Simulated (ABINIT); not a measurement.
# CsSnBr3 (Pm-3m): G0W0 in ABINIT against the screening cutoff in the self-energy

Aim: move the screening cutoff in the self-energy of a G0W0 run on CsSnBr3 (Pm-3m) over a wide range.

Program: ABINIT 10.8.3. Level of theory: PBE and many-body steps on it, plane waves. Results are calculated unless marked as measured.

## 1. The structure

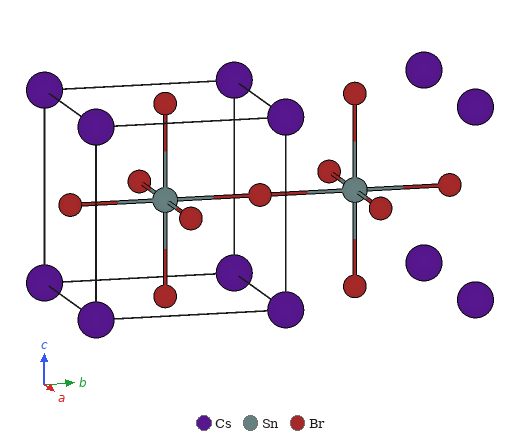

The starting structure, seen slightly off an axis (caesium purple, tin teal, bromine red). 1×2×1 cells are drawn. Some periodic images of atoms are drawn too.

The cell and positions are those that the Materials Project relaxed with its own functionals (PBE, PBE+U or r2SCAN), kept fixed. Spin-orbit coupling is left out unless a step names it.

## 2. Screening, 2×2×2 mesh, 616 bands, screening to 217.7 eV

This step: ABINIT 10.8.3; RPA screening on PBE, plane waves, norm-conserving pseudopotentials.

The RPA dielectric matrix is built and inverted for each q.

run.abi reads:

```
acell 3*1.0 Angstrom
rprim 
  5.839005610000 0.000000000000 0.000000000000
  0.000000000000 5.839005610000 0.000000000000
  0.000000000000 0.000000000000 5.839005610000
ntypat 3
znucl 55 50 35
natom 5
typat 1 2 3 3 3
xred 
  0.000000000000 0.000000000000 0.000000000000
  0.500000000000 0.500000000000 0.500000000000
  0.500000000000 0.000000000000 0.500000000000
  0.500000000000 0.500000000000 0.000000000000
  0.000000000000 0.500000000000 0.500000000000
pp_dirpath "pseudos"
pseudos "Cs.upf, Sn.upf, Br.upf"
ecut 32
ngkpt 2 2 2
nshiftk 1
shiftk 0 0 0
kptopt 1
chksymbreak 0
istwfk *1
occopt 1
irdwfk 1
optdriver 3
nband 616
ecuteps 8
inclvkb 2
awtr 1
symchi 1
indata_prefix "in"
outdata_prefix "out"
tmpdata_prefix "tmp"
```

The run is started by

```bash
$ OMP_NUM_THREADS=1 mpirun -n 8 abinit run.abi > log
```

Output:

```text
.Version 10.8.3 of ABINIT. v10.8.2 released Aug 2026.

 Symmetries : space group Pm -3 m (#221); Bravais cP (primitive cubic)
[... echo of the input left out ...]
== DATASET  1 ==================================================================
-   mpi_nproc: 8, omp_nthreads: 1 (-1 if OMP is not activated)

--- !DatasetInfo
iteration_state: {dtset: 1, }
dimensions: {natom: 5, nkpt: 4, mband: 616, nsppol: 1, nspinor: 1, nspden: 1, mpw: 11656, }
cutoff_energies: {ecut:  32.0, pawecutdg:  -1.0, }
electrons: {nelect:   4.40000000E+01, charge:   0.00000000E+00, occopt:   1.00000000E+00, tsmear:   1.00000000E-02, }

 SCREENING: Calculation of the susceptibility and dielectric matrices

 Based on a program developped by R.W. Godby, V. Olevano, G. Onida, and L. Reining.
 Incorporated in ABINIT by V. Olevano, G.-M. Rignanese, and M. Torrent.
.Using double precision arithmetic ; gwpc =  8

[... cell and pseudopotentials left out ...]
--------------------------------------------------------------------------------

 ==== K-mesh for the wavefunctions ====
 Number of points in the irreducible wedge :     4
[... list of points left out ...]
 Together with 48 symmetry operations and time-reversal symmetry
 yields     8 points in the full Brillouin Zone.

 ==== Q-mesh for the screening function ====
 Number of points in the irreducible wedge :     4
[... list of points left out ...]
 Together with 48 symmetry operations and time-reversal symmetry
 yields     8 points in the full Brillouin Zone.

 setmesh: FFT mesh size selected  =    45x   45x   45
          total number of points  =        91125

 vcoul_init : cutoff-mode = AUXILIARY_FUNCTION
 q-points for optical limit:   1
     1)      0.000010    0.000020    0.000030

- screening: taking advantage of time-reversal symmetry
- Maximum band index for partially occupied states nbvw = 22
- Remaining bands to be divided among processors   nbcw = 594
- Number of bands treated by each node ~74

 Number of electrons calculated from density =   44.0000; Expected =   44.0000
 average of density, n =  0.032752
 r_s =    1.9389
 omega_plasma =   17.4572 [eV]

 calculating chi0 at frequencies [eV] :
  1    0.000000E+00    0.000000E+00
  2    0.000000E+00    1.745723E+01

--------------------------------------------------------------------------------
  q-point number  1        q = ( 0.000000, 0.000000, 0.000000) [r.l.u.]
--------------------------------------------------------------------------------
[... chi0 elements left out ...]
 For q-point:  0.000010 0.000020 0.000030
  dielectric constant = 109.9804
  dielectric constant without local fields = 137.1858

  Average fulfillment of the sum rule on Im[epsilon] for q-point    1 :    106.07  [%]
[... wings left out ...]
  q-point number  2        q = ( 0.500000, 0.000000, 0.000000) [r.l.u.]
--------------------------------------------------------------------------------
[... chi0 elements left out ...]
  Average fulfillment of the sum rule on Im[epsilon] for q-point    2 :    111.00  [%]

 [... 2 further q-points ...]
```

It took 6.6 min on 8 MPI ranks of Intel Xeon Platinum 8488C (Sapphire Rapids), shared host; peak memory 7.1 GiB.

Numbers from this step:

```
ε∞ with local fields, on this mesh, along the program's q direction : 110.0
the same without local fields                                       : 137.2
plasma frequency                                                    : 17.46 eV
plane waves in the screening matrix                                 : 1419
```

Local fields lower ε∞ by 20 %. The value itself is an artefact of the mesh, where one narrow direct gap carries too much weight.

## 3. 0.8 Ha

This step: G0W0 on PBE, plane waves, norm-conserving pseudopotentials.

run.abi, as its differences from that of step 2:

```diff
@@ -26,8 +26,17 @@
 irdwfk 1
-optdriver 3
+optdriver 4
 nband 616
-ecuteps 8
-inclvkb 2
-awtr 1
-symchi 1
+gwcalctyp 0
+ecutsigx 32
+symsigma 1
+nkptgw 2
+kptgw 
+  0.5000000000 0.5000000000 0.5000000000
+  0.0000000000 0.0000000000 0.0000000000
+bdgw 
+  19 25
+  20 25
+ecuteps 0.8
+irdscr 1
+ppmodel 1
 indata_prefix "in"
```

Output:

```text
.Version 10.8.3 of ABINIT. v10.8.2 released Aug 2026.

 Symmetries : space group Pm -3 m (#221); Bravais cP (primitive cubic)
[... echo of the input left out ...]
== DATASET  1 ==================================================================
-   mpi_nproc: 8, omp_nthreads: 1 (-1 if OMP is not activated)

--- !DatasetInfo
iteration_state: {dtset: 1, }
dimensions: {natom: 5, nkpt: 4, mband: 616, nsppol: 1, nspinor: 1, nspden: 1, mpw: 11656, }
cutoff_energies: {ecut:  32.0, pawecutdg:  -1.0, }
electrons: {nelect:   4.40000000E+01, charge:   0.00000000E+00, occopt:   1.00000000E+00, tsmear:   1.00000000E-02, }

 SIGMA: Calculation of the GW corrections

 Based on a program developped by R.W. Godby, V. Olevano, G. Onida, and L. Reining.
 Incorporated in ABINIT by V. Olevano, G.-M. Rignanese, and M. Torrent.
.Using double precision arithmetic ; gwpc =  8

[... cell and pseudopotentials left out ...]
--------------------------------------------------------------------------------

 ==== K-mesh for the wavefunctions ====
 Number of points in the irreducible wedge :     4
[... list of points left out ...]
 Together with 48 symmetry operations and time-reversal symmetry
 yields     8 points in the full Brillouin Zone.

 ==== Q-mesh for screening function ====
 Number of points in the irreducible wedge :     4
[... list of points left out ...]
 Together with 48 symmetry operations and time-reversal symmetry
 yields     8 points in the full Brillouin Zone.

 vcoul_init : cutoff-mode = AUXILIARY_FUNCTION
 q-points for optical limit:   1
     1)      0.000010    0.000020    0.000030
 setmesh: FFT mesh size selected  =    60x   60x   60
          total number of points  =       216000

 Number of electrons calculated from density =   44.0000; Expected =   44.0000
 average of density, n =  0.032752
 r_s =    1.9389
 omega_plasma =   17.4572 [eV]

 === KS Band Gaps ===
  >>>> For spin  1
   Minimum direct gap =   0.5043 [eV], located at k-point      :   0.5000  0.5000  0.5000
   Fundamental gap    =   0.5043 [eV], Top of valence bands at :   0.5000  0.5000  0.5000
                                       Bottom of conduction at :   0.5000  0.5000  0.5000
 SIGMA fundamental parameters:
 PLASMON POLE MODEL  1
 number of plane-waves for SigmaX                11633
 number of plane-waves for SigmaC and W             33
 number of plane-waves for wavefunctions         11633
 number of bands                                   616
 number of independent spin polarizations            1
 number of spinorial components                      1
 number of k-points in IBZ                           4
 number of q-points in IBZ                           4
 number of symmetry operations                      48
 number of k-points in BZ                            8
 number of q-points in BZ                            8
 number of frequencies for dSigma/dE                 9
 frequency step for dSigma/dE [eV]                0.25
 number of omega for Sigma on real axis              0
 max omega for Sigma on real axis  [eV]           0.00
 zcut for avoiding poles [eV]                     0.10

 EPSILON^-1 parameters (SCR file):
 dimension of the eps^-1 matrix on file           1419
 dimension of the eps^-1 matrix used                33
 number of plane-waves for wavefunctions         11633
 number of bands                                   616
 number of q-points in IBZ                           4
 number of frequencies                               2
 number of real frequencies                          1
 number of imag frequencies                          1

 matrix elements of self-energy operator (all in [eV])

 Perturbative Calculation

--- !SelfEnergy_ee
iteration_state: {dtset: 1, }
kpoint     : [   0.500,    0.500,    0.500, ]
spin       : 1
KS_gap     :    0.504
QP_gap     :    0.696
Delta_QP_KS:    0.192
data: !SigmaeeData |
     Band     E0 <VxcDFT>   SigX SigC(E0)      Z dSigC/dE  Sig(E)    E-E0       E
       19   0.267 -12.879 -16.393   2.887   0.801  -0.249 -13.381  -0.502  -0.235
       20   0.267 -12.879 -16.393   2.887   0.801  -0.249 -13.381  -0.502  -0.235
       21   0.267 -12.879 -16.393   2.887   0.801  -0.249 -13.381  -0.502  -0.235
       22   2.753 -13.763 -15.479   1.868   0.812  -0.232 -13.639   0.124   2.877
       23   3.258  -9.757  -6.396  -2.971   0.811  -0.233  -9.441   0.316   3.573
       24   3.258  -9.757  -6.396  -2.971   0.811  -0.233  -9.441   0.316   3.573
[...]
--- !SelfEnergy_ee
iteration_state: {dtset: 1, }
kpoint     : [   0.000,    0.000,    0.000, ]
spin       : 1
KS_gap     :    5.112
QP_gap     :    5.724
Delta_QP_KS:    0.612
data: !SigmaeeData |
     Band     E0 <VxcDFT>   SigX SigC(E0)      Z dSigC/dE  Sig(E)    E-E0       E
[...]
23   5.013  -6.093  -2.558  -3.416   0.829  -0.207  -5.994   0.099   5.112
       24   6.058  -6.382  -2.748  -3.322   0.831  -0.204  -6.123   0.260   6.318
       25   6.058  -6.382  -2.748  -3.322   0.831  -0.204  -6.123   0.260   6.318

== END DATASET(S) ==============================================================
================================================================================

 -outvars: echo values of variables after computation  --------
           etotal      0.0000000000E+00
            nband         616
             nkpt           4
          spgroup         221
 [... the other variables as echoed above ...]

 Calculation completed.
```

It took 14 s on 8 MPI ranks; peak memory 3.4 GiB.

This step gave:

- G0W0 gap on the points computed: 0.6960 eV
- starting gap on the mesh: 0.5042 eV
- k of the valence top: 0.5, 0.5, 0.5
- k of the conduction bottom: 0.5, 0.5, 0.5
- Z at the valence top: 0.812
- Z at the conduction bottom: 0.811
- least direct G0W0 gap on the computed points: 0.6960 eV

## 4. 1.6 Ha

run.abi, as its differences from that of step 3:

```diff
@@ -38,3 +38,3 @@
   20 25
-ecuteps 0.8
+ecuteps 1.6
 irdscr 1
```

Output:

```text
.Version 10.8.3 of ABINIT. v10.8.2 released Aug 2026.

 Symmetries : space group Pm -3 m (#221); Bravais cP (primitive cubic)
[... echo of the input left out ...]
== DATASET  1 ==================================================================
-   mpi_nproc: 8, omp_nthreads: 1 (-1 if OMP is not activated)

--- !DatasetInfo
iteration_state: {dtset: 1, }
dimensions: {natom: 5, nkpt: 4, mband: 616, nsppol: 1, nspinor: 1, nspden: 1, mpw: 11656, }
cutoff_energies: {ecut:  32.0, pawecutdg:  -1.0, }
electrons: {nelect:   4.40000000E+01, charge:   0.00000000E+00, occopt:   1.00000000E+00, tsmear:   1.00000000E-02, }

 SIGMA: Calculation of the GW corrections

 Based on a program developped by R.W. Godby, V. Olevano, G. Onida, and L. Reining.
 Incorporated in ABINIT by V. Olevano, G.-M. Rignanese, and M. Torrent.
.Using double precision arithmetic ; gwpc =  8

[... cell and pseudopotentials left out ...]
--------------------------------------------------------------------------------

 ==== K-mesh for the wavefunctions ====
 Number of points in the irreducible wedge :     4
[... list of points left out ...]
 Together with 48 symmetry operations and time-reversal symmetry
 yields     8 points in the full Brillouin Zone.

 ==== Q-mesh for screening function ====
 Number of points in the irreducible wedge :     4
[... list of points left out ...]
 Together with 48 symmetry operations and time-reversal symmetry
 yields     8 points in the full Brillouin Zone.

 vcoul_init : cutoff-mode = AUXILIARY_FUNCTION
 q-points for optical limit:   1
     1)      0.000010    0.000020    0.000030
 setmesh: FFT mesh size selected  =    60x   60x   60
          total number of points  =       216000

 Number of electrons calculated from density =   44.0000; Expected =   44.0000
[...]
number of omega for Sigma on real axis              0
 max omega for Sigma on real axis  [eV]           0.00
 zcut for avoiding poles [eV]                     0.10

 EPSILON^-1 parameters (SCR file):
 dimension of the eps^-1 matrix on file           1419
 dimension of the eps^-1 matrix used               123
 number of plane-waves for wavefunctions         11633
 number of bands                                   616
 number of q-points in IBZ                           4
 number of frequencies                               2
 number of real frequencies                          1
 number of imag frequencies                          1

 matrix elements of self-energy operator (all in [eV])

 Perturbative Calculation

--- !SelfEnergy_ee
iteration_state: {dtset: 1, }
kpoint     : [   0.500,    0.500,    0.500, ]
spin       : 1
KS_gap     :    0.504
QP_gap     :    0.810
Delta_QP_KS:    0.306
data: !SigmaeeData |
     Band     E0 <VxcDFT>   SigX SigC(E0)      Z dSigC/dE  Sig(E)    E-E0       E
       19   0.267 -12.879 -16.393   2.857   0.777  -0.288 -13.389  -0.510  -0.243
       20   0.267 -12.879 -16.393   2.857   0.777  -0.288 -13.389  -0.510  -0.243
       21   0.267 -12.879 -16.393   2.857   0.777  -0.288 -13.389  -0.510  -0.243
[...]
--- !SelfEnergy_ee
iteration_state: {dtset: 1, }
kpoint     : [   0.000,    0.000,    0.000, ]
spin       : 1
KS_gap     :    5.112
QP_gap     :    5.593
Delta_QP_KS:    0.482
data: !SigmaeeData |
     Band     E0 <VxcDFT>   SigX SigC(E0)      Z dSigC/dE  Sig(E)    E-E0       E
[...]
24   6.058  -6.382  -2.748  -3.450   0.826  -0.210  -6.230   0.153   6.210
       25   6.058  -6.382  -2.748  -3.450   0.826  -0.210  -6.230   0.153   6.210

== END DATASET(S) ==============================================================
================================================================================

 -outvars: echo values of variables after computation  --------
           etotal      0.0000000000E+00
            nband         616
             nkpt           4
          spgroup         221
 [... the other variables as echoed above ...]

 Calculation completed.
```

The job ended after 17 s (8 MPI ranks; peak memory 3.5 GiB).

Numbers from this step:

* G0W0 gap on the points computed: 0.8110 eV
* starting gap on the mesh: 0.5042 eV
* k of the valence top: 0.5, 0.5, 0.5
* k of the conduction bottom: 0.5, 0.5, 0.5
* Z at the valence top: 0.788
* Z at the conduction bottom: 0.796
* least direct G0W0 gap on the computed points: 0.8110 eV

## 5. 2.8 Ha

The self-energy is evaluated for the states that the input lists, and the levels follow from it, in one-shot runs by the linearised quasiparticle equation.

run.abi, as its differences from that of step 4:

```diff
@@ -38,3 +38,3 @@
   20 25
-ecuteps 1.6
+ecuteps 2.8
 irdscr 1
```

Output:

```text
.Version 10.8.3 of ABINIT. v10.8.2 released Aug 2026.

 Symmetries : space group Pm -3 m (#221); Bravais cP (primitive cubic)
[... echo of the input left out ...]
== DATASET  1 ==================================================================
-   mpi_nproc: 8, omp_nthreads: 1 (-1 if OMP is not activated)

--- !DatasetInfo
iteration_state: {dtset: 1, }
dimensions: {natom: 5, nkpt: 4, mband: 616, nsppol: 1, nspinor: 1, nspden: 1, mpw: 11656, }
cutoff_energies: {ecut:  32.0, pawecutdg:  -1.0, }
[...]
Band     E0 <VxcDFT>   SigX SigC(E0)      Z dSigC/dE  Sig(E)    E-E0       E
[...]
24   6.058  -6.382  -2.748  -3.504   0.825  -0.213  -6.275   0.107   6.165
       25   6.058  -6.382  -2.748  -3.504   0.825  -0.213  -6.275   0.107   6.165

== END DATASET(S) ==============================================================
================================================================================

 -outvars: echo values of variables after computation  --------
           etotal      0.0000000000E+00
            nband         616
             nkpt           4
          spgroup         221
 [... the other variables as echoed above ...]

 Calculation completed.
```

The job ended after 30 s (8 MPI ranks; peak memory 4.4 GiB).

Numbers from this step:

```
G0W0 gap on the points computed              : 1.021 eV
starting gap on the mesh                     : 0.5042 eV
k of the valence top                         : 0.5, 0.5, 0.5
k of the conduction bottom                   : 0.5, 0.5, 0.5
least direct G0W0 gap on the computed points : 1.021 eV
```

The gap on the mesh goes from 0.50 eV to 1.02 eV, a correction of +0.52 eV.

## 6. 4 Ha

run.abi, as its differences from that of step 5:

```diff
@@ -38,3 +38,3 @@
   20 25
-ecuteps 2.8
+ecuteps 4
 irdscr 1
```

Output:

```text
.Version 10.8.3 of ABINIT. v10.8.2 released Aug 2026.

 Symmetries : space group Pm -3 m (#221); Bravais cP (primitive cubic)
[... echo of the input left out ...]
== DATASET  1 ==================================================================
-   mpi_nproc: 8, omp_nthreads: 1 (-1 if OMP is not activated)

--- !DatasetInfo
iteration_state: {dtset: 1, }
dimensions: {natom: 5, nkpt: 4, mband: 616, nsppol: 1, nspinor: 1, nspden: 1, mpw: 11656, }
cutoff_energies: {ecut:  32.0, pawecutdg:  -1.0, }
[...]
Band     E0 <VxcDFT>   SigX SigC(E0)      Z dSigC/dE  Sig(E)    E-E0       E
[...]
24   6.058  -6.382  -2.748  -3.515   0.824  -0.213  -6.284   0.099   6.157
       25   6.058  -6.382  -2.748  -3.515   0.824  -0.213  -6.284   0.099   6.157

== END DATASET(S) ==============================================================
================================================================================

 -outvars: echo values of variables after computation  --------
           etotal      0.0000000000E+00
            nband         616
             nkpt           4
          spgroup         221
 [... the other variables as echoed above ...]

 Calculation completed.
```

The job ended after 50 s (8 MPI ranks; peak memory 4.7 GiB).

This step gave:

```
G0W0 gap on the points computed              : 1.085 eV
starting gap on the mesh                     : 0.5042 eV
k of the valence top                         : 0.5, 0.5, 0.5
k of the conduction bottom                   : 0.5, 0.5, 0.5
least direct G0W0 gap on the computed points : 1.085 eV
```

Against the run before, the gap moves by +0.064 eV.

(Part 1 of 2 ends here.)

[Paths, hosts, dates, memory and timing lines, banners, echoed tables and standing remarks are left out of the program output.]

[Logs are printed without paths, hosts, clocks, repeated set-up lines and the standing remarks that a program may print on its own settings, such as how far it seeks lower states.]

[Runs of the session that timed out or met a known fault of the program may be left out.]

[Hosts, paths, dates, database ids (printed as entryN), source tags and the programs' standing remarks are cut or masked in the printed files.]

[G0W0 gaps are taken among the corrected bands and points alone; a level outside them can change the order at an edge.]

[Where the unnamed code stands beside ABINIT at settings called matched, ABINIT's density can come from a denser mesh and the files from another edition; pairs whose starting gaps differed by over 0.03 eV were left out, so agreement reads better than it is.]
